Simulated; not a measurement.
## C₃H₉B: geometry relaxation

C₃H₉B, computed with RKS PBE0-D4/def2-SVP.

The input holds or restrains some coordinates. Figures and captions count atoms from 1; the log counts them from 0 in places.

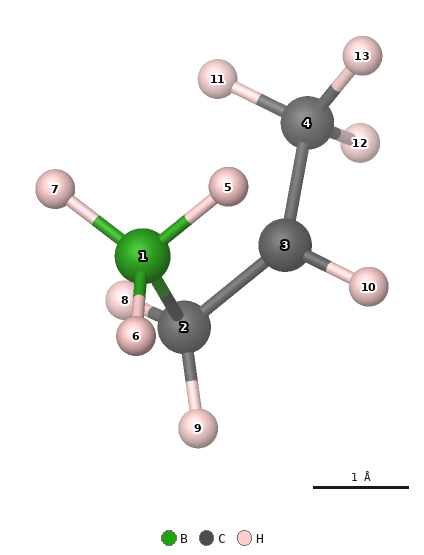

Fig. 1: The starting structure (ball-and-stick view, seen at a tilt; atoms are numbered from 1 in the order of the input). Bond lengths as drawn: B–C 1.70 Å, B–H 1.18 to 1.22 Å, C–C 1.42 to 1.50 Å and C–H 1.08 to 1.09 Å.

## Input file
```yaml
crystal:
  periodic: [false, false, false]
  atoms:
    - {symbol: B, position_ang: [-0.482200, -0.340400, 1.302900]}
    - {symbol: C, position_ang: [0.627100, -1.022500, 0.208400]}
    - {symbol: C, position_ang: [0.503600, 0.349400, -0.122100]}
    - {symbol: C, position_ang: [-0.244100, 0.786700, -1.345800]}
    - {symbol: H, position_ang: [-0.595700, 0.852500, 1.074900]}
    - {symbol: H, position_ang: [-0.006900, -0.402800, 2.381100]}
    - {symbol: H, position_ang: [-1.541700, -0.811800, 1.085000]}
    - {symbol: H, position_ang: [0.186700, -1.744300, -0.461600]}
    - {symbol: H, position_ang: [1.539400, -1.364800, 0.669900]}
    - {symbol: H, position_ang: [1.283700, 1.024900, 0.206100]}
    - {symbol: H, position_ang: [-1.115000, 0.156000, -1.507800]}
    - {symbol: H, position_ang: [0.412400, 0.693200, -2.213100]}
    - {symbol: H, position_ang: [-0.567300, 1.823800, -1.278100]}
basis:
  gaussian: {orbitals: def2-SVP}
hamiltonian: {xc: pbe0, dispersion: d4}
relax: {f_tol: 0.04, max_steps: 150, escape_saddle: false, constraints: [{distance: [0, 4]}, {distance: [0, 1]}, {distance: [2, 4]}]}
```

Launch command:
```bash
dft run in.yaml --threads 4 --pin off --events-out ev --progress --plain --max-ram 9574MiB
```

## Log
```
Functional definition: PBE0
  name "PBE0"
  cite "Adamo & Barone, J. Chem. Phys. 110, 6158 (1999) doi:10.1063/1.478522"
  cite "Perdew, Burke & Ernzerhof, Phys. Rev. Lett. 77, 3865 (1996) doi:10.1103/PhysRevLett.77.3865"
  parent pbe
  parameter a = 0.25
  parameter kappa = 0.804
  parameter beta = 0.06672455060314922
  exchange = (1 - a)*pbe_x(kappa = kappa, mu = beta*pi^2/3) + a*exact_x
  correlation = pbe_c(beta = beta)
1156 factors; integrals over basis functions are off by at most 3.0e-4 eV
mean field evaluation 1: about -3919.0951 eV, gradient 4.6e1 eV
mean field evaluation 2: about -3918.2812 eV, gradient 5.0e1 eV
mean field evaluation 4: about -3924.9438 eV, gradient 1.7e0 eV
mean field evaluation 8: about -3924.9491 eV, gradient 1.1e-1 eV
mean field -3924.94914926 eV, -144.2392208090 hartree, gradient 4.8e-5 eV, S^2 0.000000; 0 other end points of the search recorded, 0 dependent functions left out
the calculation of the forces begins
reference -3924.94917736 eV, -144.2392218419 hartree; 16, 16 occupied and 85, 85 virtual orbitals, 1156 factors
relax step   1: F+E_penalty+E_count = -3925.12526632 eV  Δ(F+E_penalty+E_count) = +0.000e0 eV  max|allowed force component| = 7.567e-1 eV/Å  Δτ_max = 0.0000 Å  (24 SCF iters, accepted)
  distance B 0 - H 4 held at 1.219785 Å   reaction = -7.0537e-1 eV/Å
  distance B 0 - C 1 held at 1.701099 Å   reaction = +5.2606e-1 eV/Å
  distance C 2 - H 4 held at 1.701287 Å   reaction = +2.6582e-1 eV/Å
these checks for a lower state are left out or cut short: starts, cluster_reference, orbital_swaps, neighbouring_geometries, increment
1156 factors; integrals over basis functions are off by at most 3.2e-4 eV
mean field evaluation 16: about -3924.9885 eV, gradient 3.4e0 eV
mean field -3925.02690906 eV, -144.2420784291 hartree, gradient 6.2e-5 eV, S^2 0.000000; 0 other end points of the search recorded, 0 dependent functions left out
the calculation of the forces begins
reference -3925.02693709 eV, -144.2420794593 hartree; 16, 16 occupied and 85, 85 virtual orbitals, 1156 factors
relax step   2: F+E_penalty+E_count = -3925.20340540 eV  Δ(F+E_penalty+E_count) = -7.814e-2 eV  max|allowed force component| = 1.934e-1 eV/Å  Δτ_max = 0.0840 Å  (23 SCF iters, accepted)
  distance B 0 - H 4 held at 1.219785 Å   reaction = -7.3406e-1 eV/Å
  distance B 0 - C 1 held at 1.701099 Å   reaction = +1.5084e-1 eV/Å
  distance C 2 - H 4 held at 1.701287 Å   reaction = +5.0897e-1 eV/Å
these checks for a lower state are left out or cut short: starts, cluster_reference, orbital_swaps, neighbouring_geometries, increment
1156 factors; integrals over basis functions are off by at most 3.2e-4 eV
mean field -3925.03420912 eV, -144.2423467015 hartree, gradient 5.0e-5 eV, S^2 0.000000; 0 other end points of the search recorded, 0 dependent functions left out
the calculation of the forces begins
reference -3925.03423716 eV, -144.2423477318 hartree; 16, 16 occupied and 85, 85 virtual orbitals, 1156 factors
relax step   3: F+E_penalty+E_count = -3925.21064593 eV  Δ(F+E_penalty+E_count) = -7.241e-3 eV  max|allowed force component| = 5.969e-2 eV/Å  Δτ_max = 0.0237 Å  (24 SCF iters, accepted)
  distance B 0 - H 4 held at 1.219785 Å   reaction = -7.7360e-1 eV/Å
  distance B 0 - C 1 held at 1.701099 Å   reaction = +8.3976e-2 eV/Å
  distance C 2 - H 4 held at 1.701287 Å   reaction = +4.0567e-1 eV/Å
these checks for a lower state are left out or cut short: starts, cluster_reference, orbital_swaps, neighbouring_geometries, increment
1156 factors; integrals over basis functions are off by at most 3.2e-4 eV
mean field -3925.03456766 eV, -144.2423598775 hartree, gradient 1.4e-5 eV, S^2 0.000000; 0 other end points of the search recorded, 0 dependent functions left out
the calculation of the forces begins
reference -3925.03459568 eV, -144.2423609072 hartree; 16, 16 occupied and 85, 85 virtual orbitals, 1156 factors
relax step   4: F+E_penalty+E_count = -3925.21104671 eV  Δ(F+E_penalty+E_count) = -4.008e-4 eV  max|allowed force component| = 2.604e-2 eV/Å  Δτ_max = 0.0053 Å  (21 SCF iters, accepted)
  distance B 0 - H 4 held at 1.219785 Å   reaction = -7.6654e-1 eV/Å
  distance B 0 - C 1 held at 1.701099 Å   reaction = +8.6890e-2 eV/Å
  distance C 2 - H 4 held at 1.701287 Å   reaction = +3.9578e-1 eV/Å
1156 factors; integrals over basis functions are off by at most 3.2e-4 eV
mean field evaluation 32: about -3925.0358 eV, gradient 4.8e-2 eV
```

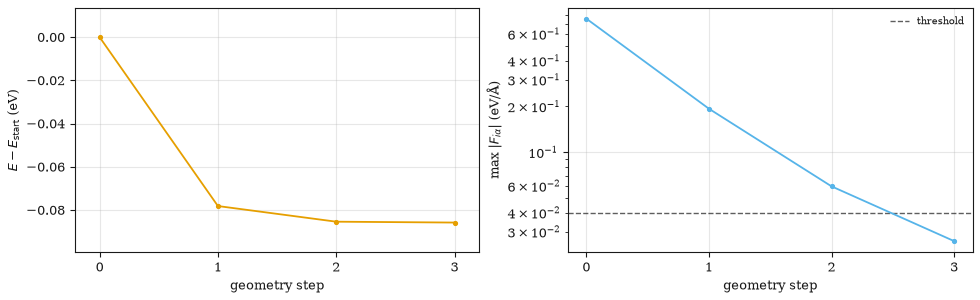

Fig. 2: Progress of the restrained relaxation, step by step (the first geometry is step 0 here and step 1 in the log).

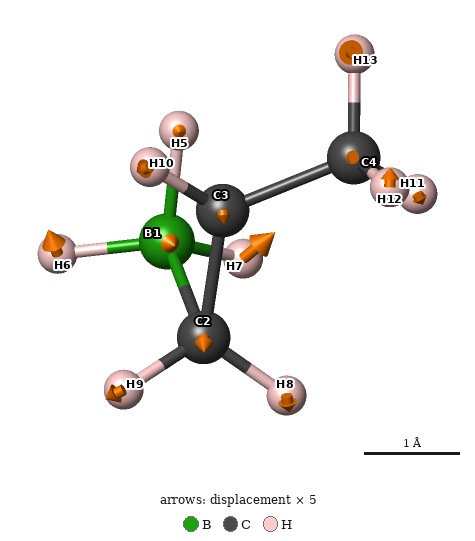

Fig. 3: The starting structure with the displacements as orange arrows, magnified 5 times (ball-and-stick view, seen at a tilt). The two geometries are laid on each other by the best rigid fit. The atom that moves furthest after the best rigid fit is H7 (0.093 Å). By element the largest moves are H 0.093 Å, B 0.042 Å, C 0.040 Å. Among the contacts that change: B1–H6 1.180 → 1.211 Å, C2–H8 1.079 → 1.093 Å, C3–H10 1.083 → 1.096 Å, C4–H11 1.087 → 1.099 Å. Among the angles that change: H5–B1–H6 105.1° → 101.2°, H5–B1–H7 105.8° → 102.1°, H6–B1–H7 120.6° → 123.6°. Over 3 geometry steps the energy falls by 0.086 eV. The largest force component goes from 0.76 to 0.026 eV/Å. (Atoms are counted from 1 in the order of the input.)

```
mean field -3925.03456766 eV, -144.2423598775 hartree, gradient 1.4e-5 eV, S^2 0.000000; 1 other end points of the search recorded, 0 dependent functions left out
the calculation of the forces begins
reference -3925.03459568 eV, -144.2423609072 hartree; 16, 16 occupied and 85, 85 virtual orbitals, 1156 factors
Total energy: -3925.21107473 eV, -144.2488463928 hartree
Atom 0 at    -0.459116    -0.342106     1.267577 Å, force     0.136079    -0.785832     0.051542 eV/Å
Atom 1 at     0.654777    -1.046886     0.192279 Å, force    -0.045460     0.009956     0.059121 eV/Å
Atom 2 at     0.512448     0.322055    -0.128592 Å, force    -0.257096     0.137094     0.276489 eV/Å
Atom 3 at    -0.256696     0.783980    -1.330256 Å, force     0.012289    -0.003951     0.005131 eV/Å
Atom 4 at    -0.579857     0.854195     1.062239 Å, force     0.179351     0.634645    -0.399889 eV/Å
Atom 5 at     0.019190    -0.342226     2.380163 Å, force    -0.006927    -0.002277    -0.005656 eV/Å
Atom 6 at    -1.569550    -0.757567     1.014690 Å, force     0.009013     0.000259     0.007068 eV/Å
Atom 7 at     0.178161    -1.783593    -0.458790 Å, force    -0.001699     0.011822     0.007107 eV/Å
Atom 8 at     1.554894    -1.383519     0.708682 Å, force    -0.008785     0.012004    -0.001427 eV/Å
Atom 9 at     1.277468     1.011730     0.245113 Å, force    -0.006601    -0.015005    -0.002502 eV/Å
Atom 10 at    -1.121715     0.130996    -1.514631 Å, force     0.000995     0.002990    -0.000666 eV/Å
Atom 11 at     0.401538     0.733792    -2.212815 Å, force    -0.006821     0.002907     0.004967 eV/Å
Atom 12 at    -0.611541     1.819049    -1.225858 Å, force    -0.004337    -0.004613    -0.001285 eV/Å
Dipole moment:     0.280210     0.204233    -0.480418 e Å
```

## Trajectory as extended XYZ (Å, eV, eV/Å), 4 frames, from step=1 to step=4
```
13
Properties=species:S:1:pos:R:3:forces:R:3 step=1 energy=-3925.12527
B    -0.4822   -0.3404    1.3029    0.7821  -0.7468  -0.6026
C     0.6271   -1.0225    0.2084    0.0653   0.4386  -0.0681
C     0.5036    0.3494   -0.1221   -0.6216  -0.5744   0.0801
C    -0.2441    0.7867   -1.3458    0.0442   0.0089   0.4562
H    -0.5957    0.8525    1.0749    0.1116   0.7979  -0.3605
H    -0.0069   -0.4028    2.3811    0.3820   0.1912   0.6693
H    -1.5417   -0.8118    1.0850   -0.7567  -0.1033  -0.3073
H     0.1867   -1.7443   -0.4616   -0.3689  -0.2997  -0.2876
H     1.5394   -1.3648    0.6699    0.3772  -0.0793   0.3804
H     1.2837    1.0249    0.2061    0.2229   0.2876   0.3761
H    -1.1150    0.1560   -1.5078   -0.3300  -0.2302  -0.0984
H     0.4124    0.6932   -2.2131    0.2366  -0.0540  -0.2393
H    -0.5673    1.8238   -1.2781   -0.1448   0.3634   0.0017
13
Properties=species:S:1:pos:R:3:forces:R:3 step=2 energy=-3925.20341
B    -0.4601   -0.3406    1.2687    0.2473  -0.7429  -0.1090
C     0.6528   -1.0489    0.1947    0.0567   0.1216   0.0140
C     0.5222    0.3202   -0.1375   -0.5056   0.1353   0.4848
C    -0.2597    0.7859   -1.3304    0.1934  -0.0517   0.0306
H    -0.5735    0.8540    1.0495    0.1330   0.6297  -0.3527
H     0.0146   -0.3463    2.3740    0.0849   0.0243   0.1618
H    -1.5617   -0.7596    1.0223   -0.1692  -0.0484  -0.0586
H     0.1872   -1.7860   -0.4598   -0.0822  -0.0249  -0.0504
H     1.5504   -1.3912    0.7093    0.0341   0.0325   0.0415
H     1.2621    1.0243    0.2581    0.0951  -0.0745  -0.0808
H    -1.1268    0.1389   -1.5068   -0.0753  -0.0593  -0.0142
H     0.3958    0.7261   -2.2115    0.0100   0.0090  -0.1001
H    -0.6034    1.8230   -1.2308   -0.0221   0.0492   0.0332
13
Properties=species:S:1:pos:R:3:forces:R:3 step=3 energy=-3925.21065
B    -0.4604   -0.3435    1.2700    0.1586  -0.7845   0.0239
C     0.6536   -1.0457    0.1931   -0.0150  -0.0250   0.0558
C     0.5128    0.3231   -0.1293   -0.2610   0.1579   0.3042
C    -0.2569    0.7848   -1.3311    0.0348  -0.0086   0.0135
H    -0.5814    0.8521    1.0612    0.1754   0.6499  -0.3977
H     0.0199   -0.3434    2.3819   -0.0115   0.0009  -0.0072
H    -1.5703   -0.7609    1.0167    0.0129   0.0060   0.0085
H     0.1798   -1.7828   -0.4603   -0.0054   0.0228   0.0162
H     1.5544   -1.3838    0.7090   -0.0272   0.0274  -0.0122
H     1.2783    1.0146    0.2439   -0.0366  -0.0448  -0.0070
H    -1.1235    0.1336   -1.5130   -0.0037   0.0025  -0.0038
H     0.4015    0.7303   -2.2136   -0.0149   0.0046   0.0071
H    -0.6078    1.8215   -1.2288   -0.0064  -0.0090  -0.0013
13
Properties=species:S:1:pos:R:3:forces:R:3 step=4 energy=-3925.21105
B    -0.4591   -0.3421    1.2676    0.1361  -0.7858   0.0515
C     0.6548   -1.0469    0.1923   -0.0455   0.0100   0.0591
C     0.5124    0.3221   -0.1286   -0.2571   0.1371   0.2765
C    -0.2567    0.7840   -1.3303    0.0123  -0.0040   0.0051
H    -0.5799    0.8542    1.0622    0.1794   0.6346  -0.3999
H     0.0192   -0.3422    2.3802   -0.0069  -0.0023  -0.0057
H    -1.5696   -0.7576    1.0147    0.0090   0.0003   0.0071
H     0.1782   -1.7836   -0.4588   -0.0017   0.0118   0.0071
H     1.5549   -1.3835    0.7087   -0.0088   0.0120  -0.0014
H     1.2775    1.0117    0.2451   -0.0066  -0.0150  -0.0025
H    -1.1217    0.1310   -1.5146    0.0010   0.0030  -0.0007
H     0.4015    0.7338   -2.2128   -0.0068   0.0029   0.0050
H    -0.6115    1.8190   -1.2259   -0.0043  -0.0046  -0.0013
```

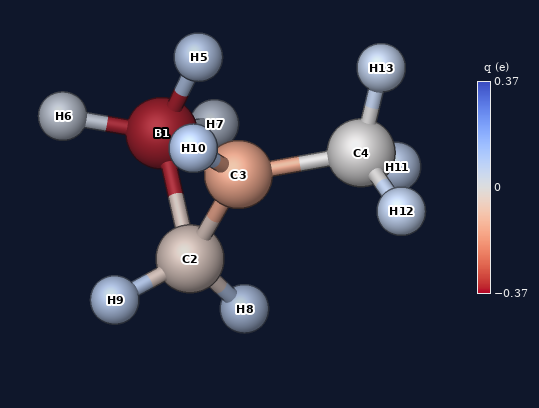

Fig. 4: Mulliken charges, as the colour of each atom (ball-and-stick view, seen at a tilt; atoms are numbered from 1 in the order of the input). By element: B −0.35, C −0.14 to 0.00 and H +0.02 to +0.09 e.

## Results in brief

```csv
quantity,value
outcome,converged under the restraints of the input
total energy,−3925.2111 eV
mean-field energy,−3925.0346 eV
dispersion energy,−0.1765 eV
SCF solution under orbital rotations,stable
"largest force (length of the vector) at the end, held atoms and coordinates included",0.799 eV/Å
dipole moment,2.85 D
hardware,"4 threads of Arm Neoverse V1, 23 GiB of memory available, shared host"
wall time,6.5 s (CPU time 24 s)
peak memory,0.2 GiB
```
